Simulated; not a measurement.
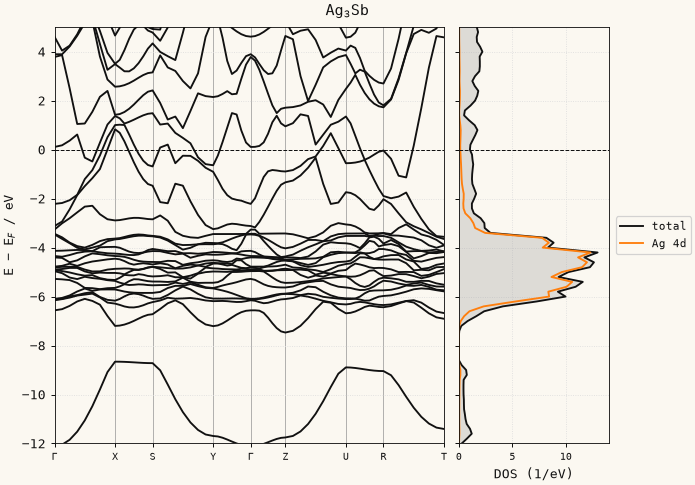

Band structure and density of states. Energies are counted from the Fermi level. The path runs straight from each named point to the next. The partial curves are projected on Löwdin-orthogonalised atomic shells; they sum to less than the total at higher energies, where shells without a projector contribute.

Q: Which Bravais lattice do the labels of the path belong to?

A: A primitive orthorhombic lattice: the path Γ–X–S–Y–Γ–Z–U–R–T runs through the special points of its Brillouin zone.

System: Ag3Sb, space group Pmm2 (No. 25), 4 atoms in the cell.

```yaml
crystal:
  lattice:
    - [2.99000, 0.00000, 0.00000]
    - [0.00000, 4.82000, 0.00000]
    - [0.00000, 0.00000, 5.22500]
  atoms:
    - { symbol: Ag, position: [0.50000, 0.00000, 0.50000] }
    - { symbol: Ag, position: [0.00000, 0.50000, 0.35000] }
    - { symbol: Ag, position: [0.50000, 0.50000, 0.83000] }
    - { symbol: Sb, position: [0.00000, 0.00000, 0.00000] }
```

DFT, PBE, PAW with the program's default frozen-core files, scalar-relativistic, no spin polarisation, 12×8×7 k mesh, Fermi-Dirac smearing of 0.05 eV.

Q: Metal, semiconductor or insulator?

A: A metal: 3 bands cross the Fermi level along this path.

The cell is at 6 GPa in this functional.

Cost: the run behind this (4 atoms in its input) took 51 s of wall time on one thread (processor not recorded). The program was a development build.
